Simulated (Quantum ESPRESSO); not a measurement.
# Structure of LaOs₂

LaOs₂ (space group Fd3̄m, No. 227); a = 7.654 Å. Cell and atoms were relaxed with PBEsol in Quantum ESPRESSO.

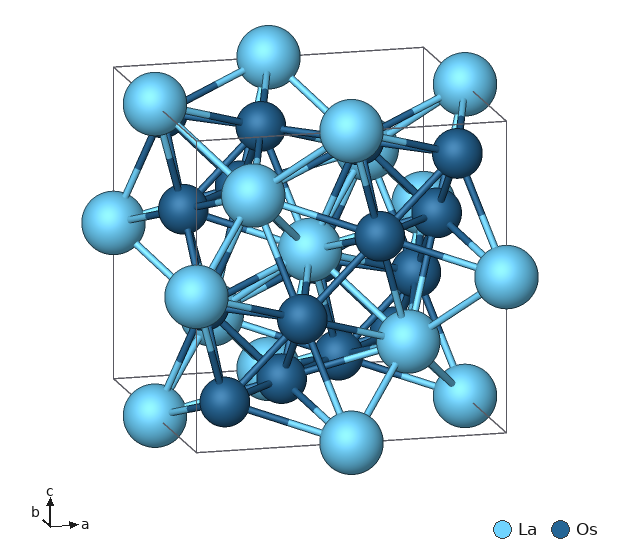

The frame is the conventional cell.

Around each La lie four La, at the corners of a regular tetrahedron, 3.31 Å away. Each Os has six La and six Os neighbours, six at 2.71 Å and six at 3.17 Å, at the corners of a distorted icosahedron.

With 8 formula units in a cell of 448.5 Å³ the density is 15.38 g/cm³. The relaxed cell's volume is 3.4 % smaller than the measured one.

The run (Quantum ESPRESSO's pw.x, cell relaxation, PBEsol, LaOs2, 6 atoms, k-mesh 8×8×8, cutoff 1142.9 eV) took 6.4 min on 8 MPI ranks of Arm Neoverse V1, shared host.

[This study's Quantum ESPRESSO runs used version 7.5.]
